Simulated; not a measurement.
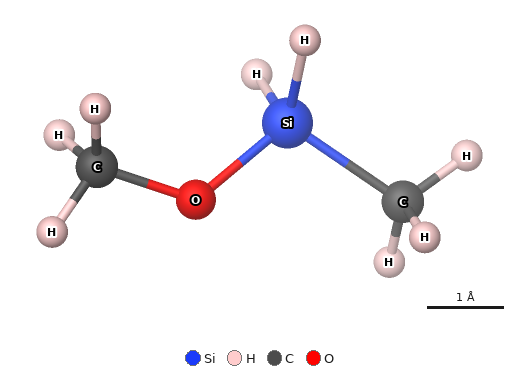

Figure 1. The input geometry (ball-and-stick view, seen at a tilt). Bond lengths as drawn: C–H 1.10 to 1.11 Å, C–O 1.41 Å, C–Si 1.86 Å, H–Si 1.50 Å and O–Si 1.67 Å.

# Molecular dynamics of C$_{2}$H$_{8}$OSi (part 1 of 2)

System: C$_{2}$H$_{8}$OSi (SiH2Me(OMe)).
Method: RKS r2SCAN-d4/6-31G*.

The geometry comes from this level: r2SCAN-D4/def2-SVP.

## Log
```
Functional definition: r2SCAN
  name "r2SCAN"
  cite "Furness, Kaplan, Ning, Perdew & Sun, J. Phys. Chem. Lett. 11, 8208 (2020) doi:10.1021/acs.jpclett.0c02405"
  cite "Furness, Kaplan, Ning, Perdew & Sun, J. Phys. Chem. Lett. 11, 9248 (2020) doi:10.1021/acs.jpclett.0c03077"
  parent r2scan
  parameter k0 = 0.174
  parameter k1 = 0.065
  parameter a1 = 4.9479
  exchange = r2scan_x(k0 = k0, k1 = k1, a1 = a1)
  correlation = r2scan_c
these checks for a lower state are left out or cut short: starts
1035 factors; their error is unknown
mean field evaluation 1: about -12118.3367 eV, gradient 6.1e1 eV
mean field evaluation 2: about -12106.7458 eV, gradient 9.5e1 eV
mean field evaluation 4: about -12126.1989 eV, gradient 4.2e0 eV
mean field evaluation 8: about -12126.2420 eV, gradient 7.4e-2 eV
mean field evaluation 16: about -12126.1645 eV, gradient 2.5e-5 eV
mean field -12126.16449926 eV, -445.6283259384 hartree, gradient 2.5e-5 eV, S^2 0.000000; 0 other end points of the search recorded, 0 dependent functions left out
the calculation of the forces begins
reference -12126.16450825 eV, -445.6283262688 hartree; 21, 21 occupied and 59, 59 virtual orbitals, 1035 factors
md step     0: t =     0.00 fs  T =   700.0 K  F+E_penalty+E_count = -12126.21484077 eV  E_kin = 0.904820 eV  conserved = -12125.31002078 eV  (25 SCF iters)
these checks for a lower state are left out or cut short: starts, cluster_reference, orbital_swaps, neighbouring_geometries, increment
1035 factors; their error is unknown
mean field -12126.06979487 eV, -445.6248456162 hartree, gradient 2.4e-5 eV, S^2 0.000000; 0 other end points of the search recorded, 0 dependent functions left out
[... from here on the field's lines of each further geometry are left out, up to the last ...]
md step     1: t =     1.00 fs  T =   631.2 K  F+E_penalty+E_count = -12126.12013992 eV  E_kin = 0.815827 eV  conserved = -12125.30431287 eV  (28 SCF iters, 3 dispersion substeps)
md step     2: t =     2.00 fs  T =   484.3 K  F+E_penalty+E_count = -12125.91529512 eV  E_kin = 0.626059 eV  conserved = -12125.28923634 eV  (28 SCF iters, 3 dispersion substeps)
md step     3: t =     3.00 fs  T =   407.5 K  F+E_penalty+E_count = -12125.81372546 eV  E_kin = 0.526708 eV  conserved = -12125.28701757 eV  (28 SCF iters, 3 dispersion substeps)
md step     4: t =     4.00 fs  T =   427.4 K  F+E_penalty+E_count = -12125.85050676 eV  E_kin = 0.552418 eV  conserved = -12125.29808902 eV  (28 SCF iters, 3 dispersion substeps)
md step     5: t =     5.00 fs  T =   440.6 K  F+E_penalty+E_count = -12125.87188420 eV  E_kin = 0.569495 eV  conserved = -12125.30238892 eV  (28 SCF iters, 3 dispersion substeps)
md step     6: t =     6.00 fs  T =   391.2 K  F+E_penalty+E_count = -12125.80329037 eV  E_kin = 0.505675 eV  conserved = -12125.29761512 eV  (28 SCF iters, 3 dispersion substeps)
md step     7: t =     7.00 fs  T =   323.2 K  F+E_penalty+E_count = -12125.70868865 eV  E_kin = 0.417771 eV  conserved = -12125.29091812 eV  (29 SCF iters, 3 dispersion substeps)
md step     8: t =     8.00 fs  T =   308.6 K  F+E_penalty+E_count = -12125.68786463 eV  E_kin = 0.398940 eV  conserved = -12125.28892474 eV  (29 SCF iters, 3 dispersion substeps)
md step     9: t =     9.00 fs  T =   368.6 K  F+E_penalty+E_count = -12125.77051358 eV  E_kin = 0.476439 eV  conserved = -12125.29407408 eV  (29 SCF iters, 3 dispersion substeps)
md step    10: t =    10.00 fs  T =   447.8 K  F+E_penalty+E_count = -12125.88049214 eV  E_kin = 0.578768 eV  conserved = -12125.30172387 eV  (28 SCF iters, 3 dispersion substeps)
md step    11: t =    11.00 fs  T =   465.3 K  F+E_penalty+E_count = -12125.90597769 eV  E_kin = 0.601428 eV  conserved = -12125.30454945 eV  (28 SCF iters, 3 dispersion substeps)
md step    12: t =    12.00 fs  T =   400.2 K  F+E_penalty+E_count = -12125.81477177 eV  E_kin = 0.517359 eV  conserved = -12125.29741242 eV  (28 SCF iters, 3 dispersion substeps)
md step    13: t =    13.00 fs  T =   335.0 K  F+E_penalty+E_count = -12125.72089620 eV  E_kin = 0.433038 eV  conserved = -12125.28785793 eV  (29 SCF iters, 3 dispersion substeps)
md step    14: t =    14.00 fs  T =   360.3 K  F+E_penalty+E_count = -12125.75824745 eV  E_kin = 0.465692 eV  conserved = -12125.29255562 eV  (29 SCF iters, 3 dispersion substeps)
the calculation of the forces begins
reference -12125.81102274 eV, -445.6153359159 hartree; 21, 21 occupied and 59, 59 virtual orbitals, 1035 factors
these checks for a lower state are left out or cut short: starts
1035 factors; their error is unknown
mean field -12125.81101374 eV, -445.6153355852 hartree, gradient 9.2e-6 eV, S^2 0.000000; 0 other end points of the search recorded, 0 dependent functions left out
the calculation of the forces begins
reference -12125.81102274 eV, -445.6153359159 hartree; 21, 21 occupied and 59, 59 virtual orbitals, 1035 factors
md step    15: t =    15.00 fs  T =   431.1 K  F+E_penalty+E_count = -12125.86094171 eV  E_kin = 0.557287 eV  conserved = -12125.30365497 eV  (12 SCF iters, 3 dispersion substeps)
```

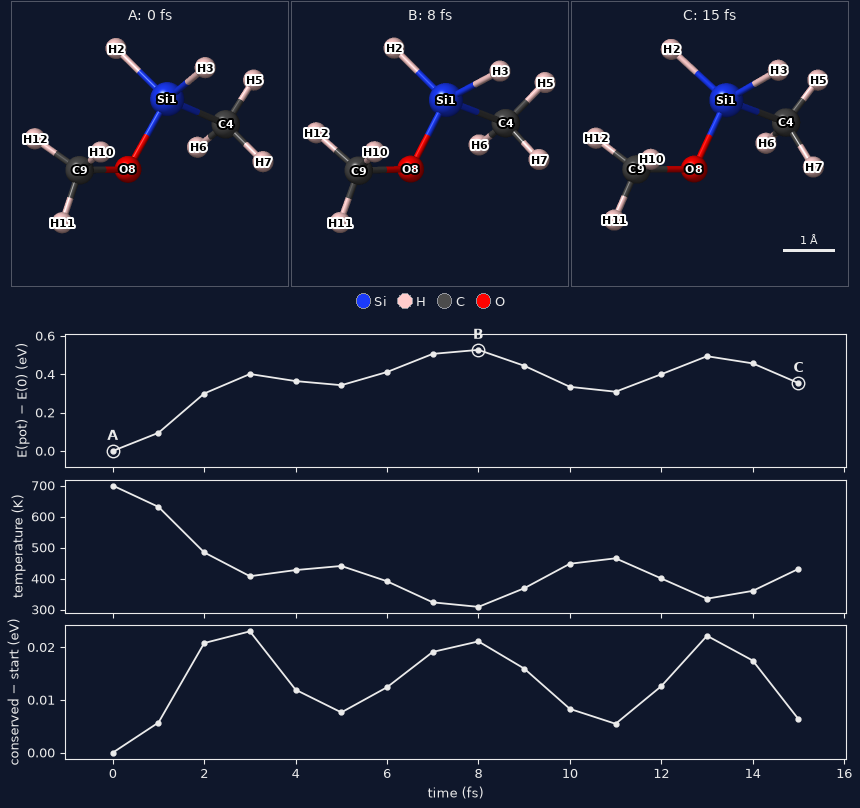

Figure 2. Frames of the molecular dynamics (ball-and-stick, seen at a tilt) above the curves, on which the letters mark them. The trajectory kept here has 16 frames over 15 fs. The temperature starts at 700 K, ranges from 309 to 700 K and averages 390 K over the second half. The potential energy ends 0.354 eV above its first value. The conserved quantity stays within 0.023 eV. After an unweighted best fit of the last frame on the first, the root-mean-square displacement is 0.19 Å, and H3 has moved furthest (0.35 Å).

```
Total energy: -12125.86095071 eV, -445.6171707349 hartree
Atom 0 at     0.359194     0.538491     0.260918 Å, force     0.318616     1.109225    -0.137133 eV/Å
Atom 1 at     0.561220     0.404829     1.738601 Å, force    -0.134857     0.081809    -0.007238 eV/Å
Atom 2 at     1.663226     0.862553    -0.381294 Å, force     0.371468    -0.235043     0.169864 eV/Å
Atom 3 at    -0.607021     2.030927    -0.413715 Å, force    -1.461706    -1.212097    -0.241944 eV/Å
Atom 4 at    -0.089001     2.971219    -0.248931 Å, force     0.477737     0.109157    -0.426022 eV/Å
Atom 5 at    -1.656481     2.223073    -0.091677 Å, force     0.495703    -0.429458     0.132771 eV/Å
Atom 6 at    -0.713162     1.714662    -1.493840 Å, force     0.386101     0.857012     0.676475 eV/Å
Atom 7 at    -0.240657    -0.865179    -0.344590 Å, force    -0.488186    -0.936546     0.173833 eV/Å
Atom 8 at     0.046439    -2.158139     0.198267 Å, force    -0.612162    -0.039669    -1.562208 eV/Å
Atom 9 at     0.971114    -2.549915    -0.196346 Å, force     0.841575     0.064512     0.011783 eV/Å
Atom 10 at    -0.696015    -2.888639    -0.132100 Å, force    -0.461402     0.258975    -0.312993 eV/Å
Atom 11 at     0.014243    -2.215236     1.254264 Å, force     0.267113     0.372120     1.522811 eV/Å
Dipole moment:    -0.024676    -0.123183     0.142591 e Å
Checks for a lower state left out: starts
```

## Trajectory as extended XYZ (Å, eV, eV/Å), 16 frames, from step=0 to step=15
```
12
Properties=species:S:1:pos:R:3:forces:R:3 step=0 time_fs=0.0 energy=-12126.21484 temperature=700.0
Si    0.3843    0.5533    0.2604    0.0173  -0.3802   0.0215
H     0.4024    0.6204    1.7591    0.0249   0.0206  -0.0578
H     1.8069    0.5734   -0.2157   -0.0457   0.0231   0.0420
C    -0.5841    1.9697   -0.4615   -0.1105   0.1322  -0.0784
H    -0.1418    2.9370   -0.1739   -0.0740  -0.1347  -0.0490
H    -1.6262    1.9494   -0.1057    0.1562   0.0217  -0.0682
H    -0.5971    1.9113   -1.5611   -0.0108   0.0281   0.1667
O    -0.3619   -0.8552   -0.2375   -0.1021   0.3613  -0.0820
C     0.0915   -2.1407    0.1151    0.2328  -0.3707   0.1758
H     1.1237   -2.3285   -0.2390   -0.1569   0.0610   0.0417
H    -0.5693   -2.8887   -0.3507    0.0755   0.1798   0.0519
H     0.0715   -2.3014    1.2104   -0.0067   0.0578  -0.1643
12
Properties=species:S:1:pos:R:3:forces:R:3 step=1 time_fs=1.0 energy=-12126.12014 temperature=631.2
Si    0.3823    0.5500    0.2603   -0.2591  -0.1125   0.4679
H     0.4114    0.6140    1.7908    0.0230  -0.0308  -0.5608
H     1.7733    0.6151   -0.2414    0.3311  -0.0480  -0.0037
C    -0.5835    1.9784   -0.4548   -1.0429  -1.1536  -0.9846
H    -0.1477    2.9220   -0.2254    0.4183   1.0147   0.4835
H    -1.6409    1.9466   -0.0901    0.6618   0.1511  -0.3289
H    -0.5837    1.9155   -1.5792   -0.1572  -0.0968   0.8756
O    -0.3528   -0.8591   -0.2427   -0.1385   0.7005  -0.1892
C     0.0894   -2.1423    0.1196   -0.1836  -0.1540  -0.9824
H     1.1117   -2.3364   -0.2132    0.2251  -0.0798  -0.2656
H    -0.5979   -2.8704   -0.3422    0.2478   0.0680   0.1115
H     0.0750   -2.2645    1.1751   -0.1258  -0.2589   1.3765
12
Properties=species:S:1:pos:R:3:forces:R:3 step=2 time_fs=2.0 energy=-12125.91530 temperature=484.3
Si    0.3802    0.5467    0.2604   -0.4548   0.1570   0.7798
H     0.4207    0.6073    1.8170    0.0169  -0.0739  -0.9286
H     1.7429    0.6563   -0.2672    0.6427  -0.1081  -0.0419
C    -0.5838    1.9863   -0.4489   -1.6243  -2.1354  -1.4802
H    -0.1496    2.9167   -0.2722    0.7864   1.8602   0.8417
H    -1.6494    1.9452   -0.0777    0.9264   0.2775  -0.4933
H    -0.5718    1.9188   -1.5888   -0.2951  -0.2243   1.2480
O    -0.3439   -0.8627   -0.2480   -0.1634   0.9875  -0.3103
C     0.0870   -2.1440    0.1234   -0.5300   0.0321  -1.8964
H     1.1020   -2.3450   -0.1900    0.5490  -0.2121  -0.5209
H    -0.6242   -2.8514   -0.3325    0.3668  -0.0809   0.1539
H     0.0773   -2.2302    1.1529   -0.2205  -0.4797   2.6481
12
Properties=species:S:1:pos:R:3:forces:R:3 step=3 time_fs=3.0 energy=-12125.81372 temperature=407.5
Si    0.3780    0.5434    0.2607   -0.4945   0.4329   0.9305
H     0.4301    0.5999    1.8344    0.0075  -0.1096  -1.1515
H     1.7187    0.6964   -0.2934    0.8151  -0.1669  -0.0434
C    -0.5853    1.9924   -0.4441   -1.5329  -2.1720  -1.5178
H    -0.1439    2.9292   -0.3109    0.7414   1.7745   0.9578
H    -1.6489    1.9464   -0.0699    0.9008   0.3829  -0.5400
H    -0.5627    1.9200   -1.5866   -0.4073  -0.3403   1.2744
O    -0.3351   -0.8656   -0.2534   -0.1799   1.1829  -0.4356
C     0.0843   -2.1457    0.1256   -0.6550   0.1369  -1.7000
H     1.0975   -2.3557   -0.1718    0.6609  -0.2964  -0.6573
H    -0.6469   -2.8332   -0.3215    0.4081  -0.2615   0.1628
H     0.0775   -2.2004    1.1562   -0.2641  -0.5633   2.7202
12
Properties=species:S:1:pos:R:3:forces:R:3 step=4 time_fs=4.0 energy=-12125.85051 temperature=427.4
Si    0.3756    0.5403    0.2613   -0.3495   0.7208   0.9115
H     0.4396    0.5914    1.8408   -0.0031  -0.1382  -1.2333
H     1.7023    0.7350   -0.3199    0.8126  -0.2376   0.0129
C    -0.5881    1.9968   -0.4406   -0.8019  -1.3268  -1.2394
H    -0.1312    2.9587   -0.3405    0.3082   0.8269   0.9367
H    -1.6399    1.9514   -0.0674    0.5850   0.4552  -0.4638
H    -0.5576    1.9179   -1.5721   -0.4795  -0.4311   0.9811
O    -0.3264   -0.8678   -0.2592   -0.1911   1.2589  -0.5465
C     0.0810   -2.1473    0.1264   -0.4853   0.2143  -0.3947
H     1.0993   -2.3692   -0.1599    0.4854  -0.3046  -0.6492
H    -0.6658   -2.8174   -0.3088    0.3732  -0.4498   0.1362
H     0.0752   -2.1760    1.1854   -0.2540  -0.5878   1.5486
12
Properties=species:S:1:pos:R:3:forces:R:3 step=5 time_fs=5.0 energy=-12125.87188 temperature=440.6
Si    0.3731    0.5374    0.2623   -0.0563   1.0195   0.7279
H     0.4490    0.5816    1.8353   -0.0115  -0.1584  -1.1749
H     1.6936    0.7713   -0.3464    0.6569  -0.3265   0.1259
C    -0.5915    2.0001   -0.4381    0.2152  -0.2539  -0.7757
H    -0.1155    2.9961   -0.3611   -0.2120  -0.3294   0.8878
H    -1.6252    1.9606   -0.0693    0.0325   0.4918  -0.2773
H    -0.5570    1.9117   -1.5483   -0.5019  -0.4910   0.4017
O    -0.3177   -0.8693   -0.2652   -0.2006   1.2085  -0.6251
C     0.0773   -2.1487    0.1270   -0.1031   0.2982   1.1110
H     1.1058   -2.3856   -0.1542    0.0886  -0.2378  -0.5269
H    -0.6811   -2.8060   -0.2949    0.2966  -0.6040   0.0929
H     0.0704   -2.1572    1.2295   -0.2045  -0.6169   0.0326
```

Time and hardware: the run behind this (12 atoms in its input) took 23 s of wall time on 4 threads of Arm Neoverse V1. The command was `dft run in.yaml --threads 4 --pin off --events-out ev --progress --plain --max-ram 3916MiB`. The host was shared, and the program was a development build.
